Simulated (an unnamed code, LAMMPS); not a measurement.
# Rapidly quenched Si24Mg76 (at. %) (110 atoms): cheaper and dearer calculations compared

Aim: see how far forces, energy and pressure of rapidly quenched Si24Mg76 (at. %) (110 atoms) move when the settings change, and what each change costs. A setting counts as converged where the r.m.s. difference of forces stays under 1 % of the r.m.s. force.

Calculated with the unnamed code; Kohn-Sham DFT, PBE, PAW (set soft_2), plane waves.

## 1. The structure

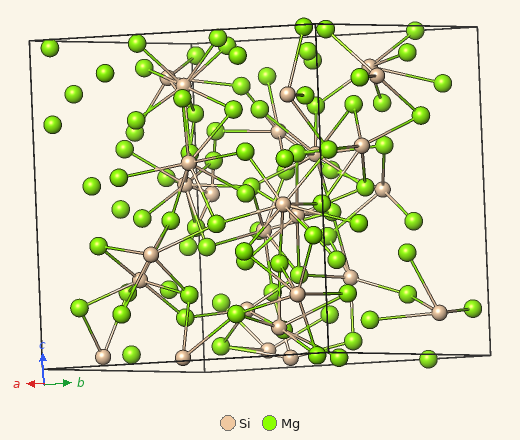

The cell as given, slightly off an axis (silicon light orange, magnesium green). Bonds to atoms that aren't drawn are left out. Some periodic images of atoms are drawn too.

The cell holds 110 atoms: 26 Si and 84 Mg. Cell: a = 13.636 Å, b = 13.636 Å, c = 13.636 Å, α = 90.0°, β = 90.0°, γ = 90.0°. 110 atoms (26 Si, 84 Mg) placed at random at 1.75 g/cm³, melted at 2000 K for 10 ps at fixed volume with the MEAM Al-Si-Mg-Cu-Fe potential (Jelinek et al., Phys. Rev. B 85, 245102 (2012)). Quenched from 2000 K to 300 K at 5 K/ps and zero pressure, held 5 ps.

What the set-up can't give: The quench rate of 5 K/ps is many orders above laboratory rates, so the cell is likely richer in defects and strain than a real sample. The network of bonds at the start is that of the classical potential that made the cell, and needn't be the one that DFT or experiment would give. Only the Γ point is sampled in the main run, in a cell whose shortest periodic width is 14 Å.

## 2. The classical run that made the cell

A classical potential makes the cell.

This step: classical MD, MEAM Al-Si-Mg-Cu-Fe potential (Jelinek et al., Phys. Rev. B 85, 245102 (2012)) (LAMMPS 22 Jul 2025 - Update 4).

Contents of in.lmp:

```
# melt-quench of Si26Mg84
units metal
atom_style atomic
boundary p p p
region box block 0 13.8036 0 13.8036 0 13.8036
create_box 2 box
mass 1 28.0850   # Si
mass 2 24.3050   # Mg
create_atoms 1 random 26 119203 NULL overlap 2.07 maxtry 2000
create_atoms 2 random 84 119210 NULL overlap 2.07 maxtry 2000
pair_style meam
pair_coeff * * library.meam AlS SiS MgS CuS FeS AlSiMgCuFe.meam SiS MgS
neigh_modify delay 0 every 1 check yes
thermo_style custom step time temp pe press density
thermo_modify norm yes
timestep 0.002
thermo 100
min_style cg
minimize 1e-4 1e-4 200 2000
reset_timestep 0
velocity all create 2000 119204 mom yes dist gaussian
fix lim all nve/limit 0.05
fix lan all langevin 2000 2000 0.2 119205 zero yes
thermo 500
run 1000 post no
unfix lim
unfix lan
thermo 833
fix md all nvt temp 2000 2000 0.2
run 5000 post no
unfix md
thermo 17000
fix md all npt temp 2000 300 0.2 iso 0 0 2
run 170000 post no
unfix md
thermo 1250
fix md all npt temp 300 300 0.2 iso 0 0 2
run 2500 post no
unfix md
write_dump all custom glass.dump id type xs ys zs modify sort id
```

Started as:

```bash
$ lmp -in in.lmp -log none -nocite
```

Numbers of over 12 decimals in the logs are rounded to 6 here.

The program printed:

```text
LAMMPS (22 Jul 2025 - Update 4)
Created orthogonal box = (0 0 0) to (13.8036 13.8036 13.8036)
Created 26 atoms
Created 84 atoms
   Step          Time           Temp          PotEng         Press         Density
         0   0              0             -1.0020844      146625.2       1.7500184
        46   0.092          0             -2.017072       1478.9668      1.7500184
Minimization stats:
  Stopping criterion = energy tolerance
  Energy initial, next-to-last, final =
     -1.00208440246521  -2.01706423390739  -2.01707202006125
  Force two-norm initial, final = 48.721357 2.8547408
  Iterations, force evaluations = 46 63
   Step          Time           Temp          PotEng         Press         Density
         0   0              2000          -2.017072       12922.579      1.7500184
       500   1              1757.9473     -1.8751008      28057.923      1.7500184
      1000   2              1613.5629     -1.8768552      23352.952      1.7500184
   Step          Time           Temp          PotEng         Press         Density
      1000   2              1613.5629     -1.8768552      23352.952      1.7500184
      1666   3.332          1627.595      -1.8248379      41261.054      1.7500184
      2499   4.998          1822.5251     -1.859369       33372.303      1.7500184
      3332   6.664          1879.9861     -1.8376362      35711.81       1.7500184
      4165   8.33           1925.4283     -1.880968       31215.223      1.7500184
      4998   9.996          1824.9308     -1.8753645      27638.55       1.7500184
      5831   11.662         2217.3679     -1.876928       33431.118      1.7500184
[... 1 line left out ...]
   Step          Time           Temp          PotEng         Press         Density
[... 12 lines left out ...]
   Step          Time           Temp          PotEng         Press         Density
    176000   352            294.92883     -2.1493296     -2305.9065      1.8333301
    176250   352.5          302.50159     -2.1597942     -277.70273      1.8420984
    177500   355            270.41714     -2.1536738     -3129.7337      1.8303363
    178500   357            317.67984     -2.1499295     -6566.8127      1.8153491
```

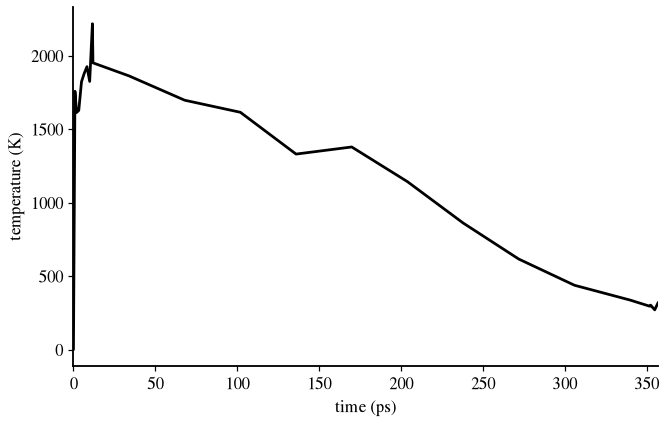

Temperature, plotted against time.

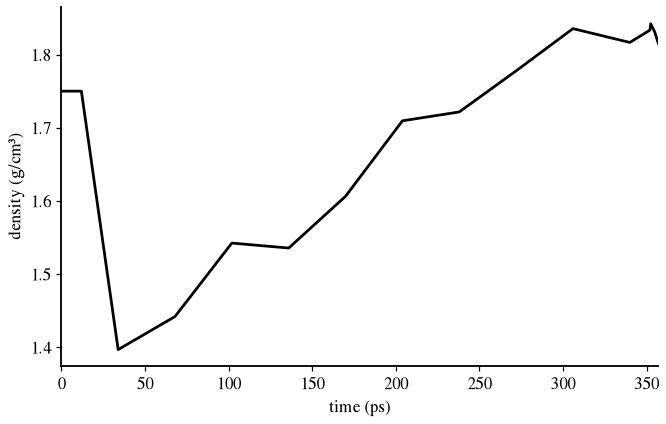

Density against time.

## 3. Plane-wave single point

This run is the reference for what follows, at a cutoff of 420 eV.

Contents of input.yaml:

```yaml
crystal:
  lattice:
    - [13.63599, 0.0, 0.0]
    - [0.0, 13.63599, 0.0]
    - [0.0, 0.0, 13.63599]
  atoms:
    - { symbol: Si, position: [0.70299, 0.045, 0.03829] }
    - { symbol: Si, position: [0.53773, 0.94667, 0.84923] }
    - { symbol: Si, position: [0.44605, 0.40877, 0.16538] }
    - { symbol: Si, position: [0.35184, 0.6164, 0.62943] }
    - { symbol: Si, position: [0.47756, 0.22869, 0.5554] }
    - { symbol: Si, position: [0.765, 0.21962, 0.26229] }
    - { symbol: Si, position: [0.90295, 0.43666, 0.01339] }
    - { symbol: Si, position: [0.04866, 0.67461, 0.5215] }
    - { symbol: Si, position: [0.87662, 0.82354, 0.79554] }
    - { symbol: Si, position: [0.53225, 0.88062, 0.63955] }
    - { symbol: Si, position: [0.13887, 0.30314, 0.0497] }
    - { symbol: Si, position: [0.30474, 0.39928, 0.40933] }
    - { symbol: Si, position: [0.36729, 0.12005, 0.88693] }
    - { symbol: Si, position: [0.47177, 0.61052, 0.44209] }
    - { symbol: Si, position: [0.01741, 0.05989, 0.53934] }
    - { symbol: Si, position: [0.18335, 0.62618, 0.25424] }
    - { symbol: Si, position: [0.71443, 0.66971, 0.09547] }
    - { symbol: Si, position: [0.27922, 0.46004, 0.01815] }
    - { symbol: Si, position: [0.83112, 0.76675, 0.46373] }
    - { symbol: Si, position: [0.27295, 0.98162, 0.12809] }
    - { symbol: Si, position: [0.19675, 0.72987, 0.89082] }
    - { symbol: Si, position: [0.66243, 0.3413, 0.84846] }
    - { symbol: Si, position: [0.96564, 0.37484, 0.33002] }
    - { symbol: Si, position: [0.10192, 0.34985, 0.71437] }
    - { symbol: Si, position: [0.88258, 0.83349, 0.18659] }
    - { symbol: Si, position: [0.83083, 0.44369, 0.60706] }
    - { symbol: Mg, position: [0.75125, 0.88724, 0.62581] }
    - { symbol: Mg, position: [0.15375, 0.04683, 0.37847] }
    - { symbol: Mg, position: [0.25627, 0.39322, 0.22116] }
    - { symbol: Mg, position: [0.98619, 0.71172, 0.3223] }
    - { symbol: Mg, position: [0.73455, 0.9975, 0.83995] }
    - { symbol: Mg, position: [0.57391, 0.1564, 0.91303] }
    - { symbol: Mg, position: [0.80268, 0.41089, 0.20697] }
    - { symbol: Mg, position: [0.69899, 0.53236, 0.76638] }
    - { symbol: Mg, position: [0.20452, 0.63815, 0.06043] }
    - { symbol: Mg, position: [0.24931, 0.30917, 0.85341] }
    - { symbol: Mg, position: [0.46696, 0.26616, 0.76945] }
    - { symbol: Mg, position: [0.28659, 0.22305, 0.63079] }
    - { symbol: Mg, position: [0.4944, 0.3044, 0.36132] }
    - { symbol: Mg, position: [0.72379, 0.96761, 0.39724] }
    - { symbol: Mg, position: [0.66098, 0.76313, 0.79759] }
    - { symbol: Mg, position: [0.39476, 0.62819, 0.94196] }
    - { symbol: Mg, position: [0.58494, 0.08284, 0.66985] }
    - { symbol: Mg, position: [0.16065, 0.10518, 0.9574] }
    - { symbol: Mg, position: [0.64412, 0.34334, 0.64388] }
    - { symbol: Mg, position: [0.54674, 0.66208, 0.62785] }
    - { symbol: Mg, position: [0.7415, 0.69509, 0.28896] }
    - { symbol: Mg, position: [0.19772, 0.77016, 0.64979] }
    - { symbol: Mg, position: [0.78182, 0.34442, 0.43686] }
    - { symbol: Mg, position: [0.89483, 0.62392, 0.13717] }
    - { symbol: Mg, position: [0.92853, 0.02903, 0.7435] }
    - { symbol: Mg, position: [0.78861, 0.83989, 0.00107] }
    - { symbol: Mg, position: [0.90849, 0.47423, 0.80128] }
    - { symbol: Mg, position: [0.8702, 0.5536, 0.41529] }
    - { symbol: Mg, position: [0.80878, 0.08921, 0.55425] }
    - { symbol: Mg, position: [0.08645, 0.92041, 0.83143] }
    - { symbol: Mg, position: [0.911, 0.02053, 0.97802] }
    - { symbol: Mg, position: [0.38152, 0.80211, 0.5188] }
    - { symbol: Mg, position: [0.09401, 0.47385, 0.92469] }
    - { symbol: Mg, position: [0.32203, 0.17245, 0.42894] }
    - { symbol: Mg, position: [0.09495, 0.50187, 0.38811] }
    - { symbol: Mg, position: [0.16771, 0.16201, 0.20186] }
    - { symbol: Mg, position: [0.39976, 0.78306, 0.7721] }
    - { symbol: Mg, position: [0.53164, 0.58192, 0.0942] }
    - { symbol: Mg, position: [0.16373, 0.81235, 0.19419] }
    - { symbol: Mg, position: [0.00561, 0.78578, 0.99953] }
    - { symbol: Mg, position: [0.29856, 0.9208, 0.92366] }
    - { symbol: Mg, position: [0.34747, 0.25653, 0.06279] }
    - { symbol: Mg, position: [0.06486, 0.9814, 0.14278] }
    - { symbol: Mg, position: [0.49048, 0.40121, 0.96928] }
    - { symbol: Mg, position: [0.46898, 0.49438, 0.77097] }
    - { symbol: Mg, position: [0.45886, 0.44818, 0.53771] }
    - { symbol: Mg, position: [0.39348, 0.10963, 0.24238] }
    - { symbol: Mg, position: [0.21952, 0.01823, 0.58921] }
    - { symbol: Mg, position: [0.12749, 0.28111, 0.41575] }
    - { symbol: Mg, position: [0.93348, 0.92605, 0.36117] }
    - { symbol: Mg, position: [0.49701, 0.75715, 0.29906] }
    - { symbol: Mg, position: [0.00028, 0.25956, 0.88792] }
    [... 26 atom lines left out ...]
    - { symbol: Mg, position: [0.86835, 0.66335, 0.62961] }
    - { symbol: Mg, position: [0.6242, 0.78484, 0.46765] }
    - { symbol: Mg, position: [0.23701, 0.44541, 0.58768] }
    - { symbol: Mg, position: [0.47914, 0.01798, 0.04852] }
    - { symbol: Mg, position: [0.84244, 0.04821, 0.18564] }
    - { symbol: Mg, position: [0.6461, 0.16899, 0.45383] }
kpoints:
  mp_grid: { grid: [1, 1, 1] }
hamiltonian:
  xc: pbe
scf:
  occupations: { method: methfessel_paxton, width: 0.15 }
output:
  forces: true
  stress: true
  populations: true
  dos:
    method: { smearing: { sigma: 0.15 } }
    de: 0.1
    projected: { site_lists: { Mg: [Mg], Si: [Si] } }
  eigenvalues: true
  write_density: true
  write_potential: true
  volumetric_format: npy
```

Started as:

```bash
$ dft run input.yaml --threads 4 --pin off --max-ram 15872MiB --backend cpu --events-out ev --progress --plain --runs-dir out
```

The program printed:

```text
Engine: dft, aarch64-unknown-linux-gnu
Pseudopotentials: kind: paw
Pseudopotential: Si, paw, valence charge 4, recommended cutoff 420 eV (normal), Si.paw
Pseudopotential: Mg, paw, valence charge 10, recommended cutoff 420 eV (normal), Mg.paw
[... 5 lines on functional and potentials left out ...]
Crystal: 110 atoms, lattice volume = 2535.479 Å³
Basis set: ecut = 420 eV, 49509 PW (Γ), exchange–correlation on 192×192×192 points (8 copies of the dense FFT grid, shifted against one another)
Bands: 582, of which v1, the nominal top of the filled ones, is band 472 counted from 1 (471 counted from 0)
Symmetry: 1 space group operations
Space group: P1 (ITA 1), of the structure as read, at distance tolerance 1.4e-4 Å
k-points: 1
[... 5 lines on functional and potentials left out ...]
Initial density: superposition of atomic densities (neutral atoms: chi_scale 0, normalization atom), corrected by the library's trained network
Initial wavefunctions: pseudopotential atomic-orbital guess
Functional: x = pbe(κ = 0.804, μ = 0.219515), c = pbe(β = 0.066725)
SCF iter   1: F=—  HF=-178113.474518 eV  |F-HF|=—  |Δ(HF+E_count)|=         —  Δρ=3.03e-3  dr2=1.64e0  ethr=1.77e-3  ⟨swp⟩=8.0  Hψ=2403  notcnv=0
preconditioner: auto → Kerker (q_TF=auto, 2.314 Å⁻¹)  [metal: Δε(μ)=0.083 eV  Ē_g=5.502 eV  σ=0.150 eV  W_gap=0.45  n_scr=514 (ndim 8)  ℏωp=12.2 eV  f_vac=0.000  D(μ)=44.88/eV (n_scr^D=250)]
SCF iter   2: F=—  HF=-178113.386018 eV  |F-HF|=—  |Δ(HF+E_count)|=   8.85e-2  S|Δr|=    0.00e0  Δρ=2.03e-3  dr2=7.70e-1  ethr=1.73e-4  ⟨swp⟩=1.0  Hψ=670  notcnv=0
SCF iter   3: F=—  HF=-178113.290774 eV  |F-HF|=—  |Δ(HF+E_count)|=   9.52e-2  S|Δr|=    0.00e0  Δρ=4.08e-4  dr2=1.15e-2  ethr=8.16e-5  ⟨swp⟩=2.0  Hψ=601  notcnv=0
SCF iter   4: F=—  HF=-178113.288962 eV  |F-HF|=—  |Δ(HF+E_count)|=   1.81e-3  S|Δr|=    0.00e0  Δρ=1.86e-4  dr2=2.63e-3  ethr=1.22e-6  ⟨swp⟩=2.0  Hψ=642  notcnv=0
SCF iter   5: F=—  HF=-178113.288504 eV  |F-HF|=—  |Δ(HF+E_count)|=   4.58e-4  S|Δr|=    0.00e0  Δρ=4.07e-5  dr2=1.09e-4  ethr=2.79e-7  ⟨swp⟩=2.0  Hψ=616  notcnv=0
SCF iter   6: F=—  HF=-178113.288489 eV  |F-HF|=—  |Δ(HF+E_count)|=   1.54e-5  S|Δr|=    0.00e0  Δρ=1.43e-5  dr2=1.31e-5  ethr=1.16e-8  ⟨swp⟩=2.0  Hψ=811  notcnv=0
SCF iter   7: F=—  HF=-178113.288915 eV  |F-HF|=—  |Δ(HF+E_count)|=   4.26e-4  S|Δr|=    0.00e0  Δρ=5.14e-6  dr2=1.43e-6  ethr=1.39e-9  ⟨swp⟩=2.0  Hψ=1043  notcnv=0
SCF iter   8: F=—  HF=-178113.288914 eV  |F-HF|=—  |Δ(HF+E_count)|=   2.53e-7  S|Δr|=    0.00e0  Δρ=1.74e-6  dr2=2.69e-7  ethr=1.52e-10  ⟨swp⟩=2.0  Hψ=965  notcnv=0
SCF iter   9: F=-178113.288914 eV  HF=-178113.288914 eV  |F-HF|=1.50e-8  |Δ(HF+E_count)|=   2.54e-8  S|Δr|=    0.00e0  Δρ=5.16e-7  dr2=2.60e-8  ethr=1.06e-11  ⟨swp⟩=13.0  Hψ=3879  notcnv=0
SCF 1 converged in 9 iterations: F = -178113.288914 eV  dr2 = 2.60e-8
  greatest PAW one-centre occupation: 1.000 electrons in one spin orbital (limit 2), on the Mg atom at site 50 (counted from 0), in its partial waves of l = 0
SCF converged after 9 iterations
Stability not checked: this state was not tested for a lower state beside it, because cold or Methfessel-Paxton smearing, or corrected tetrahedra, fill the levels in a way that the test cannot read (fill_not_monotonic; see scf.lower_state_search)
Free energy (F): -178113.288914 eV
Harris-Foulkes:  -178113.288914 eV  (|F-HF|=1.50e-8)
Internal energy: -178113.308821 eV  (E = F + TS)
E sigma→0 (E₀):  -178113.293891 eV
Entropy (-TS):   0.019906 eV (0.181 meV/atom)
Fermi energy:    5.560805 eV
Step filling:    the computed levels leave a gap of 0.0602 eV = 0.4 smearing widths at the electron count; against every level under it full and every level over it empty, smearing changes F+E_penalty+E_count by +37.146 meV and its σ→0 estimate by +32.170 meV
--- Per-component energies (eV) ---
  E_band       = -30166.876690
  E_kinetic    = 7260.873257
  E_local      = -142541.920512  (includes V_loc(G=0)·N_el)
  E_nonlocal   = 8708.783557
  E_hartree    = 51557.158261
  E_xc         = -3793.291092
  E_vxc        = -4255.601200  (∫ρ·V_xc dr)
  E_paw        = -37903.085231  (= ΣΔE_a)
  E_vpaw       = -2453.322139  (= ΣTr[D̂ρ^β])
  E_aug_tail   = -0.000060  (compensation charges beyond the density's cutoff)
  E_ewald      = -61401.827001
  E_smearing   = 0.019906  (= −TS)
  E_closure    = 0.000000  (closes the sum)
  Σ components = -178113.288914   (vs F -178113.288914, Δ=0.00e0)
--- Forces (eV/Å), atoms counted from 1 ---
  atom   1  Si     0.14031830    -0.24660867    -0.18462684
  atom   2  Si    -0.39817178    -0.29410372    -0.03505218
  atom   3  Si     0.85301304    -0.36276183    -0.23334396
  atom   4  Si     0.27233373    -0.01611355     0.16347232
  atom   5  Si     0.14434625     0.17395627     0.40387668
  atom   6  Si    -0.17076917     0.33084428     0.22835671
  atom   7  Si    -0.06238929    -0.05399222    -0.09177977
  atom   8  Si     0.14053586    -0.18008154    -0.14187478
  atom   9  Si    -0.06522076     0.04514286     0.33287700
  atom  10  Si     0.18811001    -0.25297686     0.10381516
  atom  11  Si     0.55902569     0.07267358     0.09604077
  atom  12  Si    -0.24580534    -0.22853480     0.10378368
  atom  13  Si     0.20229770     0.50047275     0.25377768
  atom  14  Si     0.52149373     1.08178327    -0.24297829
[...]
atom 109  Mg    -0.14753560    -0.05797468     0.32994077
  atom 110  Mg    -0.16311895     0.26158102    -0.35194497
  max |Σ_I F_I| component: 6.41e-6 eV/Å
--- Stress (GPa, compression-positive) ---
       -1.730785       0.469273      -0.023182
        0.469273      -2.393975      -0.037863
       -0.023182      -0.037863      -1.867978
  P = ⅓ Tr σ = -1.9976 GPa (-19.976 kbar)
--- Band table (eV) ---
  k-point 0: bands = ["-70.9447", "-70.9312", "-70.9158", "-70.9081", [... 566 levels ...], "9.0141", "9.0215", "9.0307", "9.1181", "9.1266", "9.1640", "9.1940", "9.2218", "9.2424", "9.2770", "9.3152", "9.3487"]
--- Löwdin populations: 110 sites ---
  site symbol       q [e]
     0     Si      5.8462
     1     Si      5.4267
     2     Si      5.7655
[...]
109     Mg      9.1969
  spilling = 0.029497 (of n_electrons = 944.000000)
```

The job ended after 60 s (4 threads of Arm Neoverse V1, shared host; peak memory 3.6 GiB; 3.9 min of CPU time).

The column dr2 measures how far the density is from self-consistency, as an energy; F and HF (Harris–Foulkes) agree once it is small.

Numbers from this run:

```
free energy                             : -178113.2889 eV
free energy per atom                    : -1619.2117 eV/atom
SCF cycles                              : 9
pressure                                : -1.998 GPa
r.m.s. force component                  : 0.3005 eV/Å
longest force                           : 1.225 eV/Å
Fermi energy                            : 5.561 eV
levels partly filled by over 2 per cent : 7
spilling of the projection              : 0.0295
```

The r.m.s. force component of 0.30 eV/Å and the pressure of -2.0 GPa set the scale for the differences below.

[end of part 1 of 3]

[Logs are printed without paths, hosts, clocks, repeated set-up lines and the standing remarks that a program may print on its own settings, such as how far it seeks lower states.]

[Hosts, paths, dates, database ids (printed as entryN), source tags and the programs' standing remarks are cut or masked in the printed files.]
